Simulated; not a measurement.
# Geometry relaxation, with input and output: CaPtO₂ (part 1 of 3)

The run: geometry relaxation of CaPtO₂ (4 atoms in the cell). Method and program: DFT PBE, scalar-relativistic, plane waves, PAW, spin-polarised.

The structure was made by swapping elements on the sites of another compound; it need not be a known phase. It belongs to a series of runs on one base structure; here: Co -> Ca on all its sites, cell and atoms relaxed. Figures and captions count atoms from 1; the log counts them from 0 in places.

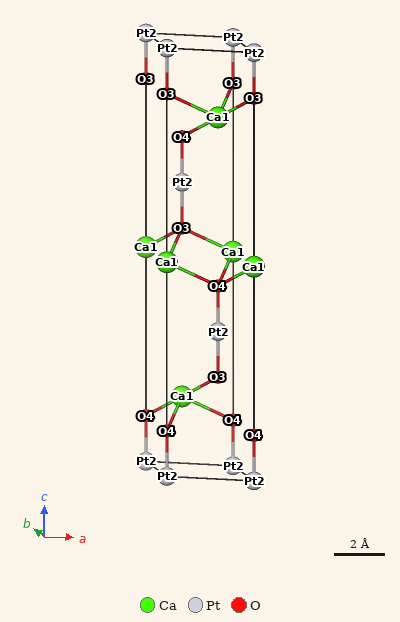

The starting structure (ball-and-stick view of the cell 3 times as large as that of the calculation, set on its symmetry axes, seen slightly off an axis; atoms are numbered from 1 in the order of the input). Near neighbours in the crystal (not all of them lie inside the picture): Ca has 6 O at 2.37 Å; Pt has 2 O at 1.87 Å; O has 3 Ca at 2.37 Å and 1 Pt at 1.87 Å.

Summary

| quantity | value |
| --- | --- |
| outcome | converged |
| space group (tolerance 0.01 Å) | R-3m (166) |
| electrons treated | 40 |
| free energy | −15475.7031 eV |
| Fermi energy | 8.325 eV |
| gap on the k-point mesh | none (metallic) |
| net moment of the cell | 2.00 μB |
| integrated absolute moment | 2.05 μB |
| pressure | −0.07 GPa |
| final volume | 68.43 Å³ |
| largest force (length of the vector) at the end | 0.003 eV/Å |
| final cell | a = 6.269 Å, b = 6.269 Å, c = 6.269 Å, α = 33.94°, β = 33.94°, γ = 33.94° |
| hardware | 2 threads of Intel Xeon @ 2.50GHz (Skylake/Cascade Lake), 192 GiB of memory available, shared host |
| wall time | 2.9 min (CPU time 5.4 min) |
| peak memory | 0.78 GiB |

Notes

Spin–orbit coupling is left out, which matters for Pt.

The input
```yaml
crystal:
  lattice:
    - [1.8403017551, 1.0624987137, 5.8681671777]
    - [-1.8403017551, 1.0624987137, 5.8681671777]
    - [0.0, -2.1249974274, 5.8681671777]
  atoms:
    - { symbol: Ca, position: [0.5, 0.5, 0.5] }
    - { symbol: Pt, position: [0.0, 0.0, 0.0], spin: 0.86 }
    - { symbol: O, position: [0.8935211519, 0.8935211519, 0.8935211519], spin: 0.36 }
    - { symbol: O, position: [0.1064788481, 0.1064788481, 0.1064788481], spin: 0.36 }
basis:
  ecutwfc: 420
kpoints:
  mp_grid: { grid: [12, 12, 12] }
hamiltonian:
  xc: pbe
scf:
  occupations: { method: gaussian, width: 0.1 }
output:
  forces: true
  stress: true
  eigenvalues: true
  populations: true
  write_density: true
  write_potential: true
  elf: true
  volumetric_format: npy
magnetization:
  spin_polarized: true
relax:
  adjacent_minimum: "off"
  f_tol: 0.01
  max_steps: 60
  cell: { stress_tol: 0.1 }
```

Command:
```bash
dft run input.yaml --threads 2 --pin off --max-ram 5120MiB --backend cpu --events-out ev --progress --plain --runs-dir out
```

What the program printed
```
basis.fft_grid_basis auto: the FFT boxes are laid along the combinations [[1, -1, 0], [0, 1, 0], [0, -1, 1]] of the cell's own vectors, 3.681, 6.241 and 3.681 Å long. The dense box has 25×45×25 points. Along the cell's own vectors, as sized, it would have 45×45×45, 3.24 times as many. Of the 12 symmetry operations that the crystal satisfies within crystal.symmetry.tolerance (time reversal apart; of a slab, those that keep its plane) the dense box along the cell's own vectors carries 12, and the one as laid loses 8 of those. basis.fft_grid_basis: typed keeps the cell's own vectors: state it where this run's energies or levels are differenced outside the engine with another run's, or held beside a run that keeps those vectors. Those combinations have planes normal to reciprocal vector 3, as the cell's own vectors have. Each planar average written beside output.write_density, output.write_potential has a row for each plane of the box: 25. The volumetric files lie along those combinations, not along the cell's own vectors: a cube or XSF file states them, and fields.json those of NumPy files.
Engine: dft, x86_64-unknown-linux-gnu
Pseudopotentials: kind: paw
Pseudopotential: Ca, paw, valence charge 10, recommended cutoff 420 eV (normal), Ca.paw
Pseudopotential: Pt, paw, valence charge 18, recommended cutoff 420 eV (normal), Pt.paw
Pseudopotential: O, paw, valence charge 6, recommended cutoff 420 eV (normal), O.paw
Functional definition: PBE
  parameter kappa = 0.804
  parameter beta = 0.06672455060314922
  exchange = pbe_x(kappa = kappa, mu = beta*pi^2/3)
  correlation = pbe_c(beta = beta)
Crystal: 4 atoms, lattice volume = 68.845 Å³
Basis set: ecut = 420 eV, 1333 PW (Γ), FFT grids on a1−a2, a2, −a2+a3, exchange–correlation on 50×90×50 points (8 copies of the dense FFT grid, shifted against one another)
Bands: 25, of which v1, the nominal top of the filled ones, is band 20 counted from 1 (19 counted from 0)
Symmetry: 12 space group operations
Space group: R-3m (ITA 166), of the structure as read, at distance tolerance 4.1e-5 Å
Magnetic group: BNS 166.97 (UNI 1327), of the structure as read, at distance tolerance 4.1e-5 Å
k-points: 189 of 1728
Non-local potential: Ca, projectors of the file, l = 0: 3, l = 1: 2, l = 2: 2
Non-local potential: Pt, projectors of the file, l = 0: 3, l = 1: 2, l = 2: 2, l = 3: 1
Non-local potential: O, projectors of the file, l = 0: 2, l = 1: 2, l = 2: 1
PAW form: soft (Blöchl's): semilocal exchange-correlation on the pseudo side does not see the compensation charge
PAW one-centre angular grid: Ca, 110 points (default); XC on 64 Gauss nodes
PAW one-centre angular grid: Pt, 590 points (default); XC on 64 Gauss nodes
PAW one-centre angular grid: O, 110 points (default); XC on 64 Gauss nodes
Initial density: superposition of atomic densities (chi_scale 0.1, normalization cell, long waves kept (reshape's long-wave potential 0.08 eV rms))
Starting moments: Σ|m| = 1.58 μB on 3 of 4 sites
Initial wavefunctions: pseudopotential atomic-orbital guess
Functional: x = pbe(κ = 0.804, μ = 0.2195149727645171), c = pbe(β = 0.06672455060314922)
SCF iter   1: F=—  HF=-15474.954015 eV  |F-HF|=—  |Δ(HF+E_count)|=         —  Δρ=6.25e-2 (↑6.25e-2 ↓5.87e-2)  dr2=2.17e1  dr2_m=7.25e-2  M=1.217 μB ∫|m|=1.244 μB  β_m=0.30  ethr=3.10e-3  ⟨swp⟩=8.8  Hψ=52917  notcnv=0
Mixer restart at iter 1: flushing history
preconditioner: auto → Kerker (q_TF=auto, 2.492 Å⁻¹)  [metal: Δε(μ)=0.002 eV  Ē_g=7.273 eV  σ=0.100 eV  W_gap=0.01  n_scr=22 (ndim 8)  ℏωp=21.9 eV  f_vac=0.000  D(μ)=3.54/eV (n_scr^D=28)]
spin=Collinear: Kerker preconditioning applied to the charge; magnetization (m = ρ↑ − ρ↓) channel mixes plain (no charge-response kernel on spin).
SCF iter   2: F=—  HF=-15474.248953 eV  |F-HF|=—  |Δ(HF+E_count)|=   7.05e-1  Δρ=3.42e-2 (↑3.15e-2 ↓3.42e-2)  dr2=7.16e0  dr2_m=5.79e-2  M=1.385 μB ∫|m|=1.400 μB  β_m=0.45  ethr=3.10e-3  ⟨swp⟩=3.0  Hψ=21198  notcnv=0  defer=76
SCF iter   3: F=—  HF=-15475.727420 eV  |F-HF|=—  |Δ(HF+E_count)|=    1.48e0  Δρ=1.65e-2 (↑1.40e-2 ↓1.65e-2)  dr2=2.07e0  dr2_m=2.80e-2  M=1.496 μB ∫|m|=1.517 μB  β_m=0.64  ethr=3.10e-3  ⟨swp⟩=3.7  Hψ=27458  notcnv=0  defer=61
SCF iter   4: F=—  HF=-15475.407697 eV  |F-HF|=—  |Δ(HF+E_count)|=   3.20e-1  Δρ=9.73e-3 (↑9.73e-3 ↓9.06e-3)  dr2=2.76e-1  dr2_m=9.63e-3  M=1.764 μB ∫|m|=1.793 μB  β_m=0.82  ethr=3.10e-3  ⟨swp⟩=3.0  Hψ=18997  notcnv=0  defer=9
SCF iter   5: F=—  HF=-15475.709093 eV  |F-HF|=—  |Δ(HF+E_count)|=         —  Δρ=5.65e-3 (↑5.65e-3 ↓5.15e-3)  dr2=4.32e-2  dr2_m=1.12e-2  M=2.000 μB ∫|m|=2.035 μB  β_m=0.82  ethr=6.89e-4  ⟨swp⟩=2.1  Hψ=18549  notcnv=0  defer=1
Mixer restart at iter 5: flushing history
SCF iter   6: F=—  HF=-15475.702542 eV  |F-HF|=—  |Δ(HF+E_count)|=   6.55e-3  Δρ=2.17e-3 (↑1.67e-3 ↓2.17e-3)  dr2=1.61e-2  dr2_m=9.43e-4  M=2.000 μB ∫|m|=2.043 μB  β_m=0.91  ethr=1.08e-4  ⟨swp⟩=3.0  Hψ=16652  notcnv=0  defer=1
SCF iter   7: F=—  HF=-15475.701793 eV  |F-HF|=—  |Δ(HF+E_count)|=   7.49e-4  Δρ=9.36e-4 (↑9.36e-4 ↓6.90e-4)  dr2=3.46e-3  dr2_m=8.75e-5  M=2.000 μB ∫|m|=2.049 μB  β_m=0.96  ethr=4.02e-5  ⟨swp⟩=2.3  Hψ=13107  notcnv=0  defer=1
SCF iter   8: F=—  HF=-15475.701764 eV  |F-HF|=—  |Δ(HF+E_count)|=   2.93e-5  Δρ=4.49e-4 (↑4.49e-4 ↓4.07e-4)  dr2=5.58e-4  dr2_m=7.14e-6  M=2.000 μB ∫|m|=2.051 μB  β_m=0.90  ethr=8.65e-6  ⟨swp⟩=2.0  Hψ=13217  notcnv=0  defer=1
SCF iter   9: F=—  HF=-15475.701893 eV  |F-HF|=—  |Δ(HF+E_count)|=   1.29e-4  Δρ=1.17e-4 (↑6.22e-5 ↓1.17e-4)  dr2=1.23e-5  dr2_m=2.57e-6  M=2.000 μB ∫|m|=2.051 μB  β_m=0.95  ethr=1.39e-6  ⟨swp⟩=2.0  Hψ=13893  notcnv=0  defer=1
SCF iter  10: F=—  HF=-15475.702208 eV  |F-HF|=—  |Δ(HF+E_count)|=   3.15e-4  Δρ=4.40e-5 (↑2.33e-5 ↓4.40e-5)  dr2=3.22e-6  dr2_m=2.11e-7  M=2.000 μB ∫|m|=2.051 μB  β_m=0.97  ethr=3.07e-8  ⟨swp⟩=2.2  Hψ=17111  notcnv=0  defer=1
SCF iter  11: F=—  HF=-15475.702208 eV  |F-HF|=—  |Δ(HF+E_count)|=   5.09e-7  Δρ=1.34e-5 (↑9.20e-6 ↓1.34e-5)  dr2=2.72e-7  dr2_m=2.64e-8  M=2.000 μB ∫|m|=2.051 μB  β_m=0.99  ethr=8.06e-9  ⟨swp⟩=2.2  Hψ=13598  notcnv=0  defer=1
SCF iter  12: F=—  HF=-15475.702208 eV  |F-HF|=—  |Δ(HF+E_count)|=   1.80e-7  Δρ=5.03e-6 (↑3.28e-6 ↓5.03e-6)  dr2=6.39e-8  dr2_m=3.61e-9  M=2.000 μB ∫|m|=2.051 μB  β_m=0.99  ethr=6.79e-10  ⟨swp⟩=2.0  Hψ=13905  notcnv=0  defer=1
iter 13 did not close the SCF: its close was put off until two iterations running show no level that it waits for move by more than its bar (scf_convergence_deferred on its scf_iter line)
SCF iter  13: F=-15475.702208 eV  HF=-15475.702208 eV  |F-HF|=2.98e-10  |Δ(HF+E_count)|=   2.94e-8  Δρ=1.78e-6 (↑7.78e-7 ↓1.78e-6)  dr2=4.08e-9  dr2_m=3.44e-10  M=2.000 μB ∫|m|=2.051 μB  β_m=1.00  ethr=1.60e-10  ⟨swp⟩=5.8  Hψ=56048  notcnv=0
iter 14 did not close the SCF: its close was put off until two iterations running show no level that it waits for move by more than its bar (scf_convergence_deferred on its scf_iter line)
SCF iter  14: F=-15475.702208 eV  HF=-15475.702208 eV  |F-HF|=2.31e-10  |Δ(HF+E_count)|=   1.36e-9  Δρ=6.77e-7 (↑3.52e-7 ↓6.77e-7)  dr2=8.73e-10  dr2_m=4.06e-11  M=2.000 μB ∫|m|=2.051 μB  β_m=1.00  ethr=1.02e-11  ⟨swp⟩=4.2  Hψ=46867  notcnv=0
SCF iter  15: F=-15475.702208 eV  HF=-15475.702208 eV  |F-HF|=1.82e-11  |Δ(HF+E_count)|=  2.40e-10  Δρ=9.73e-8 (↑8.63e-8 ↓9.73e-8)  dr2=3.43e-11  dr2_m=2.51e-13  M=2.000 μB ∫|m|=2.051 μB  ethr=2.18e-12  ⟨swp⟩=4.0  Hψ=44243  notcnv=0
SCF 1 converged in 15 iterations: F = -15475.702208 eV  dr2 = 3.43e-11
  greatest PAW one-centre occupation: 1.000 electrons in one spin orbital (limit 2), on the Pt atom at site 1 (counted from 0), in its partial waves of l = 0
relax step   1: F+E_penalty+E_count = -15475.70220822 eV  Δ(F+E_penalty+E_count) = +0.000e0 eV  max|allowed force component| = 1.883e-2 eV/Å  Δτ_max = 0.0000 Å  P = -0.041 GPa  Ω = 68.845 Å³  (15 SCF iters, accepted)
Crystal: 4 atoms, lattice volume = 68.689 Å³
Basis set: ecut = 420 eV, 1327 PW (Γ), FFT grids on a1−a2, a2, −a2+a3, exchange–correlation on 50×90×50 points (8 copies of the dense FFT grid, shifted against one another)
Initial density: handed on by an earlier stage of this run
Starting moments: Σ|m| = 1.58 μB on 3 of 4 sites; this step starts from the density that it was given
Initial wavefunctions: those handed on with the density
iter 1 solved again at ethr=1.76e-6 eV; its pass at ethr=3.10e-3 eV (dr2=7.02e-4 eV) is discarded
SCF iter   1: F=—  HF=-15475.703005 eV  |F-HF|=—  |Δ(HF+E_count)|=         —  Δρ=7.50e-4 (↑2.84e-4 ↓7.50e-4)  dr2=5.97e-4  dr2_m=9.59e-5  M=2.000 μB ∫|m|=2.049 μB  β_m=0.65  ethr=1.76e-6  ⟨swp⟩=2.0  Hψ=50986  notcnv=0
preconditioner: auto → Kerker (q_TF=auto, 2.109 Å⁻¹)  [metal: Δε(μ)=0.009 eV  Ē_g=12.974 eV  σ=0.100 eV  W_gap=0.05  n_scr=14 (ndim 8)  ℏωp=24.5 eV  f_vac=0.043  D(μ)=2.84/eV (n_scr^D=28)]
spin=Collinear: Kerker preconditioning applied to the charge; magnetization (m = ρ↑ − ρ↓) channel mixes plain (no charge-response kernel on spin).
SCF iter   2: F=—  HF=-15475.702996 eV  |F-HF|=—  |Δ(HF+E_count)|=   9.02e-6  Δρ=2.68e-4 (↑1.95e-4 ↓2.68e-4)  dr2=1.72e-4  dr2_m=1.53e-5  M=2.000 μB ∫|m|=2.049 μB  β_m=0.61  ethr=1.49e-6  ⟨swp⟩=2.0  Hψ=13171  notcnv=0
SCF iter   3: F=—  HF=-15475.702963 eV  |F-HF|=—  |Δ(HF+E_count)|=   3.22e-5  Δρ=6.13e-5 (↑6.03e-5 ↓6.13e-5)  dr2=2.98e-5  dr2_m=6.47e-7  M=2.000 μB ∫|m|=2.049 μB  β_m=0.70  ethr=4.29e-7  ⟨swp⟩=2.3  Hψ=12552  notcnv=0
SCF iter   4: F=—  HF=-15475.702964 eV  |F-HF|=—  |Δ(HF+E_count)|=   9.18e-7  Δρ=7.54e-5 (↑2.62e-5 ↓7.54e-5)  dr2=5.33e-6  dr2_m=1.05e-6  M=2.000 μB ∫|m|=2.049 μB  β_m=0.85  ethr=7.44e-8  ⟨swp⟩=1.8  Hψ=10661  notcnv=0
SCF iter   5: F=—  HF=-15475.702972 eV  |F-HF|=—  |Δ(HF+E_count)|=   7.34e-6  Δρ=2.27e-5 (↑1.64e-5 ↓2.27e-5)  dr2=5.22e-7  dr2_m=1.39e-7  M=2.000 μB ∫|m|=2.050 μB  β_m=0.93  ethr=1.33e-8  ⟨swp⟩=2.0  Hψ=14060  notcnv=0
SCF iter   6: F=—  HF=-15475.702972 eV  |F-HF|=—  |Δ(HF+E_count)|=   5.26e-7  Δρ=1.12e-5 (↑5.54e-6 ↓1.12e-5)  dr2=6.08e-8  dr2_m=2.15e-8  M=2.000 μB ∫|m|=2.050 μB  β_m=0.96  ethr=1.30e-9  ⟨swp⟩=2.0  Hψ=16673  notcnv=0
SCF iter   7: F=-15475.702972 eV  HF=-15475.702972 eV  |F-HF|=3.89e-9  |Δ(HF+E_count)|=   1.02e-8  Δρ=1.71e-6 (↑9.30e-7 ↓1.71e-6)  dr2=6.68e-9  dr2_m=4.14e-10  M=2.000 μB ∫|m|=2.049 μB  ethr=1.52e-10  ⟨swp⟩=5.1  Hψ=54268  notcnv=0
SCF 2 converged in 7 iterations: F = -15475.702972 eV  dr2 = 6.68e-9
relax step   2: F+E_penalty+E_count = -15475.70297223 eV  Δ(F+E_penalty+E_count) = -7.640e-4 eV  max|allowed force component| = 3.232e-2 eV/Å  Δτ_max = 0.0035 Å  P = -0.004 GPa  Ω = 68.689 Å³  energy of the carried Pulay correction = +3.654e-4 eV  (7 SCF iters, dr2 threshold 1.70e-7 eV, accepted)
Crystal: 4 atoms, lattice volume = 68.008 Å³
Basis set: ecut = 420 eV, 1297 PW (Γ), FFT grids on a1−a2, a2, −a2+a3, exchange–correlation on 50×90×50 points (8 copies of the dense FFT grid, shifted against one another)
iter 1 solved again at ethr=1.98e-5 eV; its pass at ethr=3.10e-3 eV (dr2=7.92e-3 eV) is discarded
SCF iter   1: F=—  HF=-15475.705410 eV  |F-HF|=—  |Δ(HF+E_count)|=         —  Δρ=2.34e-3 (↑6.64e-4 ↓2.34e-3)  dr2=7.85e-3  dr2_m=9.32e-4  M=1.999 μB ∫|m|=2.043 μB  β_m=0.65  ethr=1.98e-5  ⟨swp⟩=1.9  Hψ=51422  notcnv=0
preconditioner: auto → none  [metal: Δε(μ)=0.005 eV  Ē_g=12.970 eV  σ=0.100 eV  W_gap=0.03  n_scr=8 (ndim 8)  ℏωp=24.7 eV  f_vac=0.038  D(μ)=3.11/eV (n_scr^D=28)]
SCF iter   2: F=—  HF=-15475.704424 eV  |F-HF|=—  |Δ(HF+E_count)|=   9.86e-4  Δρ=1.62e-3 (↑1.07e-3 ↓1.62e-3)  dr2=9.14e-3  dr2_m=1.02e-4  M=2.000 μB ∫|m|=2.046 μB  β_m=0.32  ethr=1.96e-5  ⟨swp⟩=2.0  Hψ=15642  notcnv=0
SCF iter   3: F=—  HF=-15475.703898 eV  |F-HF|=—  |Δ(HF+E_count)|=   5.26e-4  Δρ=6.30e-4 (↑3.02e-4 ↓6.30e-4)  dr2=9.30e-5  dr2_m=8.88e-5  M=2.000 μB ∫|m|=2.045 μB  β_m=0.45  ethr=1.96e-5  ⟨swp⟩=2.0  Hψ=14898  notcnv=0
SCF iter   4: F=—  HF=-15475.704035 eV  |F-HF|=—  |Δ(HF+E_count)|=   1.36e-4  Δρ=2.74e-4 (↑1.24e-4 ↓2.74e-4)  dr2=1.41e-5  dr2_m=1.83e-5  M=2.000 μB ∫|m|=2.045 μB  β_m=0.53  ethr=2.33e-7  ⟨swp⟩=2.0  Hψ=14990  notcnv=0
SCF iter   5: F=—  HF=-15475.704083 eV  |F-HF|=—  |Δ(HF+E_count)|=   4.89e-5  Δρ=9.15e-5 (↑3.96e-5 ↓9.15e-5)  dr2=1.77e-6  dr2_m=2.12e-6  M=2.000 μB ∫|m|=2.044 μB  β_m=0.66  ethr=3.52e-8  ⟨swp⟩=2.0  Hψ=16890  notcnv=0
SCF iter   6: F=—  HF=-15475.704092 eV  |F-HF|=—  |Δ(HF+E_count)|=   8.84e-6  Δρ=3.76e-5 (↑2.34e-5 ↓3.76e-5)  dr2=4.54e-7  dr2_m=3.96e-7  M=2.000 μB ∫|m|=2.044 μB  β_m=0.75  ethr=4.43e-9  ⟨swp⟩=2.0  Hψ=17223  notcnv=0
SCF iter   7: F=—  HF=-15475.704094 eV  |F-HF|=—  |Δ(HF+E_count)|=   1.88e-6  Δρ=9.00e-6 (↑4.94e-6 ↓9.00e-6)  dr2=6.10e-8  dr2_m=2.31e-8  M=2.000 μB ∫|m|=2.044 μB  β_m=0.80  ethr=1.14e-9  ⟨swp⟩=2.0  Hψ=16870  notcnv=0
iter 8 did not close the SCF: its close was put off for a magnetic moment that had not settled (scf_convergence_deferred on its scf_iter line)
SCF iter   8: F=-15475.704094 eV  HF=-15475.704094 eV  |F-HF|=4.00e-8  |Δ(HF+E_count)|=   7.45e-8  Δρ=5.91e-6 (↑1.53e-6 ↓5.91e-6)  dr2=4.60e-8  dr2_m=6.45e-9  M=2.000 μB ∫|m|=2.044 μB  β_m=0.89  ethr=1.53e-10  ⟨swp⟩=5.1  Hψ=53790  notcnv=0
SCF iter   9: F=-15475.704094 eV  HF=-15475.704094 eV  |F-HF|=9.09e-12  |Δ(HF+E_count)|=   5.90e-9  Δρ=2.49e-7 (↑2.49e-7 ↓2.01e-7)  dr2=4.41e-11  dr2_m=1.68e-11  M=2.000 μB ∫|m|=2.044 μB  ethr=1.15e-10  ⟨swp⟩=5.1  Hψ=49403  notcnv=0
SCF 3 converged in 9 iterations: F = -15475.704094 eV  dr2 = 4.41e-11
relax step   3: F+E_penalty+E_count = -15475.70409426 eV  Δ(F+E_penalty+E_count) = -1.122e-3 eV  max|allowed force component| = 1.367e-1 eV/Å  Δτ_max = 0.0020 Å  P = -0.031 GPa  Ω = 68.008 Å³  energy of the carried Pulay correction = +1.975e-3 eV  (9 SCF iters, dr2 threshold 1.96e-7 eV, rejected (line search))
Crystal: 4 atoms, lattice volume = 68.434 Å³
Basis set: ecut = 420 eV, 1309 PW (Γ), FFT grids on a1−a2, a2, −a2+a3, exchange–correlation on 50×90×50 points (8 copies of the dense FFT grid, shifted against one another)
iter 1 solved again at ethr=6.47e-6 eV; its pass at ethr=3.10e-3 eV (dr2=2.59e-3 eV) is discarded
```
